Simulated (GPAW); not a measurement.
# The refractive index n and extinction coefficient k of BAs

BAs in the cubic space group F4̄3m, with a = 4.777 Å. The response was computed with LDA in GPAW, in the random-phase approximation with local fields, on a mesh of 18 × 18 × 18 k-points, with Lorentzian lines of 0.20 eV full width, widened afterwards by a Gaussian of 0.38 eV to dampen the ripples of the k-mesh. The curves follow from the dielectric function.

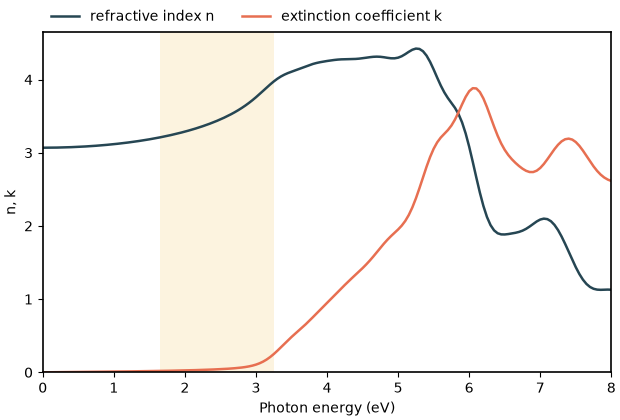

Far below the gap n is 3.07, and at 2 eV it has grown to 3.29. The smallest vertical gap on the mesh is 3.27 eV. n is largest at 5.2 eV, with 4.42. k, which sets how fast the wave dies away, is largest at 6.1 eV (3.88). Past its maximum n falls steeply while k is large: the anomalous dispersion of a strong absorption band. Visible light is shaded.

Small bumps, above all near the onset, can be left over from the k-mesh. The attraction between electron and hole is left out; it would move strength to lower energies. The smallest gap of all, 1.13 eV on the mesh, is indirect; the weak absorption that sets in there needs phonons and is missing here. LDA as a rule gives too small gaps, so direct absorption probably starts at a higher energy in the real crystal.

Wall times in the study that this comes from, which may hold more runs than are used here (GPAW, LDA, BAs, 2 atoms, cutoff 450 eV), all on 1 thread of Arm Neoverse V1, shared host:

| run | k-mesh | local-field cutoff | wall time |
| --- | --- | --- | --- |
| SCF | 8×8×8 | – | 4.2 s |
| states at fixed density | 18×18×18 | – | 56 s |
| dielectric function | 18×18×18 | 60 eV | 5.1 s |

Each time is that of one step. Some steps read the files of earlier runs, which need not all be listed here.
